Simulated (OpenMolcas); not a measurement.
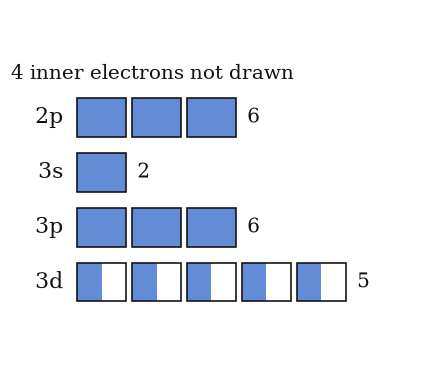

The outer shells of the leading configuration of the lowest level: a box for each of the 2l + 1 orbitals, shaded by the share of the shell that is filled, with the electron count at the right.

Multiconfigurational calculation for Fe³⁺ (part 1 of 2)

- system: Fe³⁺, among 6 point charges of −2 e at 1.65 Å, octahedron (Oh), whose field is part of the energies.
- method: state-averaged CASSCF, active space 5 electrons in the shell 3d, basis ANO-RCC-VDZP, DKH2 scalar Hamiltonian, spin-orbit coupling by RASSI with atomic mean-field integrals (OpenMolcas)

**Input**
```
&GATEWAY
Coord
1

Fe 0.0 0.0 0.0
Basis=ANO-RCC-VDZP
Group=XYZ
NoMove
AngMom=0.0 0.0 0.0
AMFI
XField
3 Angstrom 0
1.650000 0.000000 0.000000 -2.000000
0.000000 1.650000 0.000000 -2.000000
0.000000 0.000000 1.650000 -2.000000
&SEWARD
&RASSCF
FileOrb=start.orb
Symmetry=1
Spin=6
nActEl=5 0 0
Inactive=3 6
Ras2=5 0
CIRoot=1 1 1
SDav=1
CIMx=300
Iter=120 100
PrWF=0.3
OrbListing=Nothing
MaxOrb=0
>>> COPY $Project.JobIph JOB001
&RASSCF
FileOrb=start.orb
Symmetry=1
Spin=4
nActEl=5 0 0
Inactive=3 6
Ras2=5 0
CIRoot=24 24 1
SDav=24
CIMx=300
Iter=120 100
PrWF=0.3
OrbListing=Nothing
MaxOrb=0
>>> COPY $Project.JobIph JOB002
&RASSCF
FileOrb=start.orb
Symmetry=1
Spin=2
nActEl=5 0 0
Inactive=3 6
Ras2=5 0
CIRoot=75 75 1
SDav=75
CIMx=300
Iter=120 100
PrWF=0.3
OrbListing=Nothing
MaxOrb=0
>>> COPY $Project.JobIph JOB003
&RASSI
NrOfJobIphs=3 1 24 75
1
1 2 3 4 5 6 7 8 9 10 11 12 13 14 15 16 17 18 19 20 21 22 23 24
1 2 3 4 5 6 7 8 9 10 11 12 13 14 15 16 17 18 19 20 21 22 23 24 25 26 27
28 29 30 31 32 33 34 35 36 37 38 39 40 41 42 43 44 45 46 47 48 49 50 51
52 53 54 55 56 57 58 59 60 61 62 63 64 65 66 67 68 69 70 71 72 73 74 75
IphNames
JOB001
JOB002
JOB003
EJob
SpinOrbit
DIPRint=1.0
SOCoupling=1000.0
Subsets=2
Property=9
'ANGMOM' 1 'ANGMOM' 2 'ANGMOM' 3 'MLTPL  1' 1 'MLTPL  1' 2 'MLTPL  1' 3
'AMFI' 1 'AMFI' 2 'AMFI' 3
SOProperty=3
'ANGMOM' 1 'ANGMOM' 2 'ANGMOM' 3
```

The file start.orb holds starting orbitals from an earlier step. A driver script formed the levels outside the program, from RASSI's spin-orbit matrix and the active-space energies, averaged over the components of each term or state.

Hardware: 1 CPU thread, shared host.

Launched with:
```bash
OMP_NUM_THREADS=1 MOLCAS_MEM=1689 MOLCAS_PROJECT=a pymolcas a.inp > a.log  # once for each step of the input, in one work folder
```

**The program's output (extracts)**
```
--- SEWARD ---
Basis set label: FE.ANO-RCC...5S4P2D1F.

      Electronic valence basis set:
      ------------------
      Associated Effective Charge  26.000000 au
      Associated Actual Charge     26.000000 au
      Nuclear Model: Point charge

      Shell  nPrim  nBasis  Cartesian Spherical Contaminant
         s      21       5        X
         p      15       4        X
         d      10       2                 X
         f       6       1                 X
                  Relativistic Douglas-Kroll-Hess integrals:
                    - DKH order of Hamiltonian: 2
                    - DKH order of Properties : 0
                  Atomic mean-field integrals
--- RASSCF ---
Wave function specifications:
      -----------------------------

      Number of closed shell electrons          18
      Number of electrons in active shells       5
      Max number of holes in RAS1 space          0
      Max nr of electrons in RAS3 space          0
      Number of inactive orbitals                9
      Number of active orbitals                  5
      Number of secondary orbitals              20
      Spin quantum number                      2.5
      State symmetry                             1
Orbital specifications:
      -----------------------

      Symmetry species                           1   2
                                                ag  au
      Frozen orbitals                            0   0
      Inactive orbitals                          3   6
      Active orbitals                            5   0
      RAS1 orbitals                              0   0
      RAS2 orbitals                              5   0
      RAS3 orbitals                              0   0
      Secondary orbitals                         7  13
      Deleted orbitals                           0   0
      Number of basis functions                 15  19
      Number of CSFs                             1
      Number of root(s) required                 1
      Iter CI   SX   CI       RASSCF       Energy    max ROT     max BLB   max BLB  Level Ln srch  Step   QN
          iter iter root      energy       change     param      element    value   shift minimum  type update
 Nr of preliminary CI iterations:   1
      Total energies have been shifted. Add                -1000.00 au
        1   1    6    1  -280.78143177    0.00E+00  -1.59E-01*   4  10 2 -3.84E-01*  0.64   0.00    SX    NO
        2   1    6    1  -281.02355120   -2.42E-01*  1.59E-02    5  11 2  1.83E-01*  0.92   0.00    SX    NO
        3   1    5    1  -281.03536366   -1.18E-02* -1.17E-02    8  15 1  2.61E-02*  0.88   0.00    SX    NO
        4   1    5    1  -281.03631707   -9.53E-04* -3.13E-03    5  11 2  1.16E-02*  0.89   0.00    SX    NO
        5   1    4    1  -281.03643184   -1.15E-04* -1.65E-03    6  13 1  3.21E-03*  0.89   1.53    LS   YES
        6   1    4    1  -281.03644751   -1.57E-05* -6.60E-04    6  12 2 -2.14E-03*  0.89   1.01    QN   YES
        7   1    4    1  -281.03645031   -2.79E-06*  1.17E-04    5  12 1 -2.50E-04*  0.89   0.96    QN   YES
        8   1    4    1  -281.03645044   -1.30E-07* -7.10E-05    5  12 1 -9.29E-05   0.89   1.61    LS   YES
        9   1    4    1  -281.03645046   -2.17E-08* -1.68E-05    4  10 2 -4.49E-05   0.89   1.00    QN   YES
       10   1    3    1  -281.03645046   -2.53E-09  -2.03E-06    4   7 2  1.32E-05   0.89   1.14    QN   YES
      Convergence after 10 iterations
       11   1    3    1  -281.03645046   -1.13E-10  -2.03E-06    5   8 2  2.33E-06   0.89   1.14    QN   YES
      Natural orbitals and occupation numbers for root  1
      sym 1:   1.000000   1.000000   1.000000   1.000000   1.000000
::    RASSCF root number  1 Total energy:  -1281.03645046
--- RASSCF ---
Wave function specifications:
      -----------------------------

      Number of closed shell electrons          18
      Number of electrons in active shells       5
      Max number of holes in RAS1 space          0
      Max nr of electrons in RAS3 space          0
      Number of inactive orbitals                9
      Number of active orbitals                  5
      Number of secondary orbitals              20
      Spin quantum number                      1.5
      State symmetry                             1
Orbital specifications:
      -----------------------

      Symmetry species                           1   2
                                                ag  au
      Frozen orbitals                            0   0
      Inactive orbitals                          3   6
      Active orbitals                            5   0
      RAS1 orbitals                              0   0
      RAS2 orbitals                              5   0
      RAS3 orbitals                              0   0
      Secondary orbitals                         7  13
      Deleted orbitals                           0   0
      Number of basis functions                 15  19
      Number of CSFs                            24
      Number of root(s) required                24
      Iter CI   SX   CI       RASSCF       Energy    max ROT     max BLB   max BLB  Level Ln srch  Step   QN
          iter iter root      energy       change     param      element    value   shift minimum  type update
 Nr of preliminary CI iterations:   1
      Total energies have been shifted. Add                -1000.00 au
        1   1    3    0  -280.82138032    0.00E+00   1.19E-02    8  15 1 -2.39E-02*  0.88   0.00    SX    NO
        2   1    5    0  -280.82288233   -1.50E-03*  1.47E-03    6  10 2 -1.68E-02*  0.86   0.00    SX    NO
        3   1    5    0  -280.82302338   -1.41E-04*  1.08E-03    6  10 2 -3.28E-03*  0.86   0.00    SX    NO
        4   1    4    0  -280.82304095   -1.76E-05* -3.37E-04    6  10 2 -1.64E-03*  0.86   0.00    SX    NO
        5   1    4    0  -280.82304334   -2.40E-06* -2.00E-04    6  10 2 -5.11E-04*  0.86   1.59    LS   YES
        6   1    4    0  -280.82304373   -3.85E-07*  4.42E-05    6  10 2  1.56E-04*  0.86   1.00    QN   YES
        7   1    3    0  -280.82304375   -1.83E-08* -1.94E-05    6  13 1  3.91E-05   0.86   1.06    QN   YES
        8   1    3    0  -280.82304375   -2.14E-09   8.09E-06    6  13 1  1.21E-05   0.86   1.40    QN   YES
      Convergence after  8 iterations
        9   1    3    0  -280.82304375   -2.06E-10   8.09E-06    6   7 2 -9.84E-07   0.86   1.40    QN   YES
      Natural orbitals and occupation numbers for root  1
      sym 1:   1.019708   1.211366   0.296780   1.684985   0.787161
      Natural orbitals and occupation numbers for root  2
      sym 1:   1.019707   1.684981   0.296784   1.211370   0.787157
      Natural orbitals and occupation numbers for root  3
      sym 1:   1.896346   0.999706   1.000290   1.000004   0.103654
::    RASSCF root number  1 Total energy:  -1280.89267514
::    RASSCF root number  2 Total energy:  -1280.89267514
::    RASSCF root number  3 Total energy:  -1280.89267514
::    RASSCF root number  4 Total energy:  -1280.87483471
::    RASSCF root number  5 Total energy:  -1280.87483471
::    RASSCF root number  6 Total energy:  -1280.87483471
::    RASSCF root number  7 Total energy:  -1280.86842545
::    RASSCF root number  8 Total energy:  -1280.86842545
::    RASSCF root number  9 Total energy:  -1280.86718432
::    RASSCF root number 10 Total energy:  -1280.83740411
::    RASSCF root number 11 Total energy:  -1280.83740411
::    RASSCF root number 12 Total energy:  -1280.83740411
::    RASSCF root number 13 Total energy:  -1280.82544029
::    RASSCF root number 14 Total energy:  -1280.82544029
::    RASSCF root number 15 Total energy:  -1280.81931172
::    RASSCF root number 16 Total energy:  -1280.81931172
::    RASSCF root number 17 Total energy:  -1280.81931172
::    RASSCF root number 18 Total energy:  -1280.75579322
::    RASSCF root number 19 Total energy:  -1280.75579322
::    RASSCF root number 20 Total energy:  -1280.75579322
::    RASSCF root number 21 Total energy:  -1280.74550688
::    RASSCF root number 22 Total energy:  -1280.73752355
::    RASSCF root number 23 Total energy:  -1280.73752355
::    RASSCF root number 24 Total energy:  -1280.73752355
--- RASSCF ---
Wave function specifications:
      -----------------------------

      Number of closed shell electrons          18
      Number of electrons in active shells       5
      Max number of holes in RAS1 space          0
      Max nr of electrons in RAS3 space          0
      Number of inactive orbitals                9
      Number of active orbitals                  5
      Number of secondary orbitals              20
      Spin quantum number                      0.5
      State symmetry                             1
Orbital specifications:
      -----------------------

      Symmetry species                           1   2
                                                ag  au
      Frozen orbitals                            0   0
      Inactive orbitals                          3   6
      Active orbitals                            5   0
      RAS1 orbitals                              0   0
      RAS2 orbitals                              5   0
      RAS3 orbitals                              0   0
      Secondary orbitals                         7  13
      Deleted orbitals                           0   0
      Number of basis functions                 15  19
      Number of CSFs                            75
      Number of root(s) required                75
      Iter CI   SX   CI       RASSCF       Energy    max ROT     max BLB   max BLB  Level Ln srch  Step   QN
          iter iter root      energy       change     param      element    value   shift minimum  type update
 Nr of preliminary CI iterations:   1
      Total energies have been shifted. Add                -1000.00 au
        1   1    3    0  -280.69600003    0.00E+00   6.96E-03    8  15 1 -1.43E-02*  0.85   0.00    SX    NO
        2   1    5    0  -280.69654455   -5.45E-04* -8.93E-04    6  12 2 -1.03E-02*  0.84   0.00    SX    NO
        3   1    4    0  -280.69659478   -5.02E-05*  6.02E-04    6  12 2 -1.82E-03*  0.84   0.00    SX    NO
        4   1    5    0  -280.69660075   -5.97E-06* -1.69E-04    5  10 2 -9.75E-04*  0.84   0.00    SX    NO
        5   1    6    0  -280.69660153   -7.75E-07* -9.46E-05    5  10 2 -2.86E-04*  0.84   1.56    LS   YES
        6   1    6    0  -280.69660164   -1.15E-07*  2.82E-05    6  12 2  1.01E-04*  0.84   1.00    QN   YES
        7   1    5    0  -280.69660165   -6.84E-09  -9.37E-06    8  15 1  1.91E-05   0.84   0.94    QN   YES
      Convergence after  7 iterations
        8   1    5    0  -280.69660165   -5.84E-10  -9.37E-06    8  15 1  6.63E-06   0.84   0.94    QN   YES
      Natural orbitals and occupation numbers for root  1
      sym 1:   1.088762   1.802601   0.219383   1.802614   0.086641
      Natural orbitals and occupation numbers for root  2
      sym 1:   1.847948   1.867891   0.140921   1.023474   0.119765
      Natural orbitals and occupation numbers for root  3
      sym 1:   1.847921   1.023499   0.119770   1.867879   0.140931
::    RASSCF root number  1 Total energy:  -1280.83560411
::    RASSCF root number  2 Total energy:  -1280.83560411
::    RASSCF root number  3 Total energy:  -1280.83560411
::    RASSCF root number  4 Total energy:  -1280.81880784
::    RASSCF root number  5 Total energy:  -1280.81478413
::    RASSCF root number  6 Total energy:  -1280.81478413
::    RASSCF root number  7 Total energy:  -1280.81478413
::    RASSCF root number  8 Total energy:  -1280.81151599
::    RASSCF root number  9 Total energy:  -1280.81151599
::    RASSCF root number 10 Total energy:  -1280.81151599
::    RASSCF root number 11 Total energy:  -1280.80527913
::    RASSCF root number 12 Total energy:  -1280.80527912
::    RASSCF root number 13 Total energy:  -1280.79615700
::    RASSCF root number 14 Total energy:  -1280.78255999
::    RASSCF root number 15 Total energy:  -1280.78255999
::    RASSCF root number 16 Total energy:  -1280.78255998
::    RASSCF root number 17 Total energy:  -1280.78019686
::    RASSCF root number 18 Total energy:  -1280.78019686
::    RASSCF root number 19 Total energy:  -1280.77044806
::    RASSCF root number 20 Total energy:  -1280.77044806
::    RASSCF root number 21 Total energy:  -1280.77044806
::    RASSCF root number 22 Total energy:  -1280.75486844
::    RASSCF root number 23 Total energy:  -1280.75486844
::    RASSCF root number 24 Total energy:  -1280.75486843
::    RASSCF root number 25 Total energy:  -1280.74608564
::    RASSCF root number 26 Total energy:  -1280.74608564
::    RASSCF root number 27 Total energy:  -1280.74608563
::    RASSCF root number 28 Total energy:  -1280.74530291
::    RASSCF root number 29 Total energy:  -1280.74139260
::    RASSCF root number 30 Total energy:  -1280.74139259
```

(Continued in part 2.) Outcome of the run: converged.

Timing: the OpenMolcas run behind this took 20 s on one thread (processor not recorded).
